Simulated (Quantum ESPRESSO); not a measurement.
# CaF2 (Fluorite): functionals and potentials for phonons, part 2 of 2

Aim: how far do the phonons of CaF2 (Fluorite) hang on the functional and the potentials?

Quantum ESPRESSO 7.5; DFT LDA, scalar-relativistic, plane waves, PseudoDojo norm-conserving pseudopotentials.

So far. Step 11 (Zone-centre analysis, PBE, PseudoDojo NC): With PBE and PseudoDojo NC the highest optical mode lies at 307 cm⁻¹, -9.7 % from the first level, in a cell 10.7 % larger. Step 16 (Linear response at Γ, optB88-vdW, GBRV ultrasoft): The acoustic modes at Γ come out as far as 11.1 cm⁻¹ from zero, where they should vanish, a sizeable error of basis and grid or of the response kernel of this functional; the Born charges miss their sum rule by 4.0e-5 e, which is good.

## 17. Modes with the sum rule, optB88-vdW, GBRV ultrasoft

Contents of dynmat.in:

```
&INPUT
  fildyn = 'g.dyn'
  asr    = 'simple'
  fileig = 'dynmat.eig'
  lperm  = .true.
/
```

On the command line:

```sh
> dynmat.x -in dynmat.in > dynmat.out
```

It took 0.66 s on 1 thread of Intel Xeon 6975P-C (Granite Rapids), shared host.

Numbers from this step:

```
highest optical zone-centre mode (no LO-TO term) : 324.1 cm⁻¹
lowest optical zone-centre mode                  : 254.7 cm⁻¹
mean static dielectric constant                  : 7.572
```

Unit eigenvectors of the mass-weighted matrix after the sum rule; no LO-TO term. The modes at Γ (shares of kinetic energy by element, %):

| mode | frequency (cm⁻¹) | symmetry | Ca % | F % |
| --- | --- | --- | --- | --- |
| 1 | 0.0 | acoustic | 51 | 49 |
| 2 | 0.0 | acoustic | 51 | 49 |
| 3 | 0.0 | acoustic | 51 | 49 |
| 4 | 254.7 | T1u | 49 | 51 |
| 5 | 254.7 | T1u | 49 | 51 |
| 6 | 254.7 | T1u | 49 | 51 |
| 7 | 324.1 | T2g | 0 | 100 |
| 8 | 324.1 | T2g | 0 | 100 |
| 9 | 324.1 | T2g | 0 | 100 |

With optB88-vdW and GBRV ultrasoft the highest optical mode lies at 324 cm⁻¹, -4.6 % from the first level, in a cell 8.1 % larger.

## 18. Check by a frozen phonon, optB88-vdW, GBRV ultrasoft

Contents of frozen.in:

```
&CONTROL
  calculation = 'scf'
  prefix      = 'x'
  outdir      = './tmp'
  pseudo_dir  = './pseudo'
  tprnfor     = .true.
/
&SYSTEM
  ibrav       = 2
  celldm(1)   = 10.31866666
  nat         = 3
  ntyp        = 2
  ecutwfc     = 45.0
  ecutrho     = 270.0
  input_dft   = 'vdw-df-obk8'
  occupations = 'fixed'
  nbnd        = 14
/
&ELECTRONS
  conv_thr         = 1.0d-11
  mixing_beta      = 0.7
  electron_maxstep = 100
/
ATOMIC_SPECIES
 Ca     40.0780  Ca.upf
 F      18.9984  F.upf
ATOMIC_POSITIONS crystal
 Ca     0.000000000   0.000000000   0.000000000
 F      0.745613582   0.754377376   0.751116724
 F      0.254386418   0.245622624   0.248883276
K_POINTS automatic
 8 8 8 0 0 0
```

On the command line:

```sh
> OMP_NUM_THREADS=1 mpirun -n 4 pw.x -nk 4 -in frozen.in > frozen.out
```

The job ended after 31 s (4 MPI ranks).

Numbers from this step:

```
gap on the k-mesh              : 7.222 eV
frequency from the forces      : 323.9 cm⁻¹
frequency from linear response : 324.1 cm⁻¹
```

The forces give 323.9 cm⁻¹ against 324.1 cm⁻¹ from linear response after the sum rule.

## 19. A frozen mode, optB88-vdW, GBRV ultrasoft

Changes to frozen.in since step 18:

```diff
@@ -27,5 +27,5 @@
 ATOMIC_POSITIONS crystal
- Ca     0.000000000   0.000000000   0.000000000
- F      0.745613582   0.754377376   0.751116724
- F      0.254386418   0.245622624   0.248883276
+ Ca    -0.003956648   0.004062713   0.001145502
+ F      0.754173569   0.745714282   0.748791618
+ F      0.254173569   0.245714282   0.248791618
 K_POINTS automatic
```

The job ended after 31 s (4 MPI ranks).

This step gave:

- gap on the k-mesh: 7.223 eV
- frequency from the forces: 254.7 cm⁻¹
- frequency from linear response: 254.7 cm⁻¹

The forces give 254.7 cm⁻¹ against 254.7 cm⁻¹ from linear response after the sum rule.

## 20. Relaxing the cell and atoms, PBE+D3(BJ), GBRV ultrasoft

The potential files stay those of the level before.

This step: DFT PBE+D3(BJ), scalar-relativistic, plane waves, GBRV ultrasoft pseudopotentials (Quantum ESPRESSO 7.5).

Contents of relax.in:

```
&CONTROL
  calculation   = 'vc-relax'
  prefix        = 'x'
  outdir        = './tmp'
  pseudo_dir    = './pseudo'
  tprnfor       = .true.
  tstress       = .true.
  forc_conv_thr = 2.0d-05
  etot_conv_thr = 1.0d-07
  nstep         = 40
/
&SYSTEM
  ibrav           = 2
  celldm(1)       = 10.05414028
  nat             = 3
  ntyp            = 2
  ecutwfc         = 54
  ecutrho         = 324.0
  occupations     = 'fixed'
  nbnd            = 14
  vdw_corr        = 'grimme-d3'
  dftd3_version   = 4
  dftd3_threebody = .false.
/
&ELECTRONS
  conv_thr         = 1.0d-11
  mixing_beta      = 0.7
  electron_maxstep = 100
/
&IONS
/
&CELL
  press_conv_thr = 0.2
/
ATOMIC_SPECIES
 Ca     40.0780  Ca.upf
 F      18.9984  F.upf
ATOMIC_POSITIONS crystal
 Ca     0.000000000   0.000000000   0.000000000
 F      0.750000000   0.750000000   0.750000000
 F      0.250000000   0.250000000   0.250000000
K_POINTS automatic
 6 6 6 0 0 0
```

On the command line:

```sh
> OMP_NUM_THREADS=1 mpirun -n 4 pw.x -nk 4 -in relax.in > relax.out
```

Run time: 12 s. Hardware: 4 MPI ranks; 47 s of CPU time.

The steps of the relaxation:

| step | energy less that of the first step (eV) | largest force (eV/Å) | pressure (GPa) | volume (Å³) |
| --- | --- | --- | --- | --- |
| 1 | 0.0000 | 0.0000 | 8.07 | 37.65 |
| 2 | -0.0568 | 0.0000 | 3.69 | 39.22 |
| 3 | -0.0747 | 0.0000 | 0.44 | 40.65 |
| 4 | -0.0750 | 0.0000 | 0.03 | 40.85 |
| 5 | -0.0750 | 0.0000 | 0.00 | 40.86 |
| 6 | -0.0750 | 0.0000 | 0.00 | 40.86 |
| 7 | -0.0755 | 0.0000 | 0.00 | 40.86 |

| conventional cell, symmetrised | before | after | change |
| --- | --- | --- | --- |
| a (Å) | 5.320 | 5.468 | +2.8 % |
| b (Å) | 5.320 | 5.468 | +2.8 % |
| c (Å) | 5.320 | 5.468 | +2.8 % |
| volume (Å³/atom) | 12.55 | 13.62 | +8.5 % |

Final coordinates:

```xyz
3
Lattice="-2.7338 0.0000 2.7338 0.0000 2.7338 2.7338 -2.7338 2.7338 0.0000" Properties=species:S:1:pos:R:3 pbc="T T T"
Ca    0.0000    0.0000    0.0000
F    -4.1007    4.1007    4.1007
F    -1.3669    1.3669    1.3669
```

This step gave:

- volume per atom: 13.62 Å³
- pressure: 0.004 GPa
- gap on the k-mesh: 7.272 eV

The volume changes by +8.5 % from the cell with which this run began.

## 21. Self-consistent run for the response, PBE+D3(BJ), GBRV ultrasoft

Contents of scf.in:

```
&CONTROL
  calculation = 'scf'
  prefix      = 'x'
  outdir      = './tmp'
  pseudo_dir  = './pseudo'
  tprnfor     = .true.
  tstress     = .true.
/
&SYSTEM
  ibrav           = 2
  celldm(1)       = 10.33217064
  nat             = 3
  ntyp            = 2
  ecutwfc         = 45.0
  ecutrho         = 270.0
  occupations     = 'fixed'
  nbnd            = 14
  vdw_corr        = 'grimme-d3'
  dftd3_version   = 4
  dftd3_threebody = .false.
/
&ELECTRONS
  conv_thr         = 1.0d-12
  mixing_beta      = 0.7
  electron_maxstep = 100
/
ATOMIC_SPECIES
 Ca     40.0780  Ca.upf
 F      18.9984  F.upf
ATOMIC_POSITIONS crystal
 Ca     0.000000000   0.000000000   0.000000000
 F      0.750000000   0.750000000   0.750000000
 F      0.250000000   0.250000000   0.250000000
K_POINTS automatic
 8 8 8 0 0 0
```

On the command line:

```sh
> OMP_NUM_THREADS=1 mpirun -n 4 pw.x -nk 4 -in scf.in > scf.out
```

Elapsed: 4.2 s, on 4 MPI ranks; 16 s of CPU time.

This step gave:

```
pressure : -0.001 GPa
```

## 22. Hessian of the dispersion term, PBE+D3(BJ), GBRV ultrasoft

The dispersion term is no part of the electronic response, so its second derivatives are made apart and read by ph.x.

Contents of d3hess.in:

```
&INPUT
  prefix = 'x'
  outdir = './tmp'
  step   = 0.001
/
```

On the command line:

```sh
> d3hess.x -in d3hess.in > d3hess.out
```

It took 2.3 s on 1 thread.

## 23. Zone-centre response, PBE+D3(BJ), GBRV ultrasoft

It starts from a fresh copy of the ground state of step 21.

Contents of ph.in:

```
phonons
&INPUTPH
  prefix = 'x'
  outdir = './tmp'
  fildyn = 'g.dyn'
  tr2_ph = 1.0d-18
  epsil  = .true.
/
0.000000000000 0.000000000000 0.000000000000
```

On the command line:

```sh
> OMP_NUM_THREADS=1 mpirun -n 4 ph.x -nk 4 -in ph.in > ph.out
```

It took 47 s on 4 MPI ranks.

Numbers from this step:

```
miss of the charge sum rule                                       : 0.001540 e
largest acoustic frequency at the zone centre before the sum rule : 9.56 cm⁻¹
highest optical zone-centre mode (no LO-TO term)                  : 317.3 cm⁻¹
lowest optical zone-centre mode                                   : 243.8 cm⁻¹
mean high-frequency dielectric constant                           : 2.270
largest Born charge in size (third of the trace)                  : 2.366 e
```

Born charge (rows field, columns displacement), before the sum rule (e), principal values of the symmetric part by kind of site:

| atom | atoms with these values | low | middle | high | mean |
| --- | --- | --- | --- | --- | --- |
| Ca1 | 1 | 2.37 | 2.37 | 2.37 | 2.37 |
| F2 | 2 | -1.18 | -1.18 | -1.18 | -1.18 |

In full for F2:

```
-1.18  0.00  0.00
 0.00 -1.18  0.00
 0.00  0.00 -1.18
```

The acoustic modes at Γ come out as far as 9.6 cm⁻¹ from zero, where they should vanish, a small numerical error; the Born charges miss their sum rule by 0.0015 e, which is good.

## 24. Modes with the sum rule, PBE+D3(BJ), GBRV ultrasoft

dynmat.in is that of step 17.

On the command line:

```sh
> dynmat.x -in dynmat.in > dynmat.out
```

It took 0.67 s on 1 thread.

Numbers from this step:

```yaml
highest_optical_zone_centre_mode_no_lo_to_term: 317.2 cm⁻¹
lowest_optical_zone_centre_mode: 243.6 cm⁻¹
mean_static_dielectric_constant: 8.091
```

Unit eigenvectors of the mass-weighted matrix after the sum rule; no LO-TO term. The modes at Γ (shares of kinetic energy by element, %):

| mode | frequency (cm⁻¹) | symmetry | Ca % | F % |
| --- | --- | --- | --- | --- |
| 1 | 0.0 | acoustic | 51 | 49 |
| 2 | 0.0 | acoustic | 51 | 49 |
| 3 | 0.0 | acoustic | 51 | 49 |
| 4 | 243.6 | T1u | 49 | 51 |
| 5 | 243.6 | T1u | 49 | 51 |
| 6 | 243.6 | T1u | 49 | 51 |
| 7 | 317.2 | T2g | 0 | 100 |
| 8 | 317.2 | T2g | 0 | 100 |
| 9 | 317.2 | T2g | 0 | 100 |

With PBE+D3(BJ) and GBRV ultrasoft the highest optical mode lies at 317 cm⁻¹, -6.6 % from the first level, in a cell 8.5 % larger.

## 25. Check by a frozen phonon, PBE+D3(BJ), GBRV ultrasoft

Contents of frozen.in:

```
&CONTROL
  calculation = 'scf'
  prefix      = 'x'
  outdir      = './tmp'
  pseudo_dir  = './pseudo'
  tprnfor     = .true.
/
&SYSTEM
  ibrav           = 2
  celldm(1)       = 10.33217064
  nat             = 3
  ntyp            = 2
  ecutwfc         = 45.0
  ecutrho         = 270.0
  occupations     = 'fixed'
  nbnd            = 14
  vdw_corr        = 'grimme-d3'
  dftd3_version   = 4
  dftd3_threebody = .false.
/
&ELECTRONS
  conv_thr         = 1.0d-11
  mixing_beta      = 0.7
  electron_maxstep = 100
/
ATOMIC_SPECIES
 Ca     40.0780  Ca.upf
 F      18.9984  F.upf
ATOMIC_POSITIONS crystal
 Ca     0.000000000   0.000000000   0.000000000
 F      0.749018554   0.749943408   0.755543511
 F      0.250981446   0.250056592   0.244456489
K_POINTS automatic
 8 8 8 0 0 0
```

On the command line:

```sh
> OMP_NUM_THREADS=1 mpirun -n 4 pw.x -nk 4 -in frozen.in > frozen.out
```

It took 15 s on 4 MPI ranks; 60 s of CPU time.

Numbers from this step:

```
gap on the k-mesh              : 7.268 eV
frequency from the forces      : 316.2 cm⁻¹
frequency from linear response : 317.2 cm⁻¹
```

The forces give 316.2 cm⁻¹ against 317.2 cm⁻¹ from linear response after the sum rule.

## 26. A frozen mode, PBE+D3(BJ), GBRV ultrasoft

Changes to frozen.in since step 25:

```diff
@@ -29,5 +29,5 @@
 ATOMIC_POSITIONS crystal
- Ca     0.000000000   0.000000000   0.000000000
- F      0.749018554   0.749943408   0.755543511
- F      0.250981446   0.250056592   0.244456489
+ Ca     0.002245974   0.002955553  -0.003453719
+ F      0.747630598   0.746882483   0.753643430
+ F      0.247630598   0.246882483   0.253643430
 K_POINTS automatic
```

Run time: 16 s. Hardware: 4 MPI ranks; 64 s of CPU time.

Read from the output:

- gap on the k-mesh: 7.270 eV
- frequency from the forces: 244 cm⁻¹
- frequency from linear response: 243.6 cm⁻¹

The forces give 244.0 cm⁻¹ against 243.6 cm⁻¹ from linear response after the sum rule.

## 27. The ladder

Simple sum rule. Levels:

| functional | potentials | ecutwfc (Ry) | k mesh | volume (Å³/atom) | pressure (GPa) | gap (eV) | optical mode 1 (cm⁻¹) | optical mode 2 (cm⁻¹) | optical mode 3 (cm⁻¹) | optical mode 4 (cm⁻¹) | optical mode 5 (cm⁻¹) | optical mode 6 (cm⁻¹) | mean ε∞ | CPU time (s) |
| --- | --- | --- | --- | --- | --- | --- | --- | --- | --- | --- | --- | --- | --- | --- |
| LDA | PseudoDojo norm-conserving | 84 | 8x8x8 | 12.55 | -0.01 | 7.427 | 278.8 | 278.8 | 278.8 | 339.6 | 339.6 | 339.6 | 2.365 | 498.8 |
| PBE | PseudoDojo norm-conserving | 84 | 8x8x8 | 13.89 | 0 | 7.195 | 229.3 | 229.3 | 229.3 | 306.5 | 306.5 | 306.5 | 2.258 | 577.6 |
| optB88-vdW | GBRV ultrasoft | 45 | 8x8x8 | 13.57 | -0.02 | 7.225 | 254.7 | 254.7 | 254.7 | 324.1 | 324.1 | 324.1 | 2.268 | 449.5 |
| PBE+D3(BJ) | GBRV ultrasoft | 45 | 8x8x8 | 13.62 | 0 | 7.272 | 243.6 | 243.6 | 243.6 | 317.2 | 317.2 | 317.2 | 2.27 | 202 |

## 28. Results

```yaml
space_group_after_relaxation: Fm-3m
volume_per_atom: 12.6 Å³
gap_on_the_k_mesh: 7.43 eV
highest_optical_zone_centre_mode_no_lo_to_term: 339.6 cm⁻¹
lowest_optical_zone_centre_mode: 278.8 cm⁻¹
highest_mode_moved_by_the_lo_to_term: 488.4 cm⁻¹
mean_high_frequency_dielectric_constant: 2.36
largest_born_charge_in_size_third_of_the_trace: 2.38 e
mean_static_dielectric_constant: 7.25
imaginary_optical_modes_at_the_zone_centre_first_level_no_q_mesh_in_this_session: none
highest_listed_optical_mode_lda_with_pseudodojo_nc: 339.6 cm⁻¹
highest_listed_optical_mode_pbe_with_pseudodojo_nc: 306.5 cm⁻¹
highest_listed_optical_mode_optb88_vdw_with_gbrv_ultrasoft: 324.1 cm⁻¹
highest_listed_optical_mode_pbe_d3_bj_with_gbrv_ultrasoft: 317.2 cm⁻¹
```

What this shows: Counted from their means, the levels span 10.0 % in volume and 10.3 % in the highest listed mode. Levels with a larger cell give a softer mode. At the LDA level the optical modes of CaF2 (Fluorite) at the zone centre (no LO-TO term) run from 279 to 340 cm⁻¹. Along the directions run, the highest mode that the macroscopic field moves lies at 488 cm⁻¹. Lattice motion raises the mean dielectric constant from 2.365 to 7.254. The Born charge of Ca is 2.382 e against a formal charge of +2, somewhat above it. Of the 6 optical modes, 3 are infrared active alone and 3 are Raman active alone; inversion symmetry keeps the two sets apart. These are harmonic frequencies at zero temperature: anharmonic shifts and linewidths and thermal expansion are left out.

Comparison with the measured values:

```
                                       quantity  measured  LDA PseudoDojo norm-conserving, Quantum ESPRESSO  PBE PseudoDojo norm-conserving, Quantum ESPRESSO  optB88-vdW GBRV ultrasoft, Quantum ESPRESSO  PBE D3(BJ) GBRV ultrasoft, Quantum ESPRESSO
static dielectric constant (mean of the tensor)     6.505                                    7.25 (+11.5 %)                                    8.69 (+33.7 %)                               7.57 (+16.4 %)                               8.09 (+24.4 %)
```

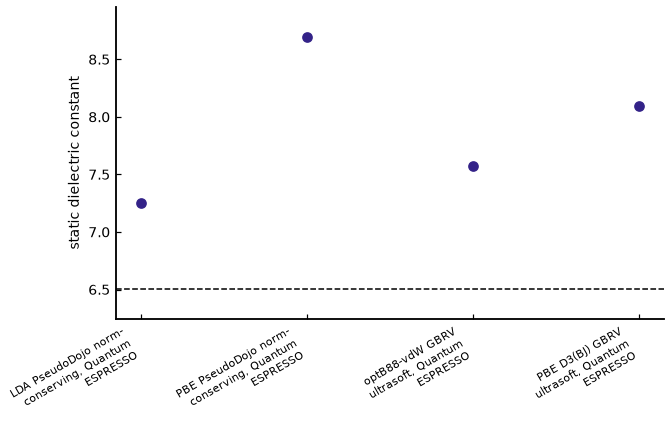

The static dielectric constant by level; the dashed line is the measured value.

Measured values from arxiv:1209.0110 (2012).

Verdict: The static dielectric constant is off by +11.5 % at LDA PseudoDojo norm-conserving, Quantum ESPRESSO: fair agreement. The grades are ours: good and fair within 10 and 25 % for the static dielectric constant. For static dielectric constant the calculation has a static lattice, without zero-point motion or thermal expansion (measured at up to 81 K).

[Host names and launcher messages were left out of these logs when they were recorded.]

[Logs are printed without paths, hosts, clocks, repeated set-up lines and the standing remarks that a program may print on its own settings, such as how far it seeks lower states.]

[Hosts, paths, dates, database ids (printed as entryN), source tags and the programs' standing remarks are cut or masked in the printed files.]
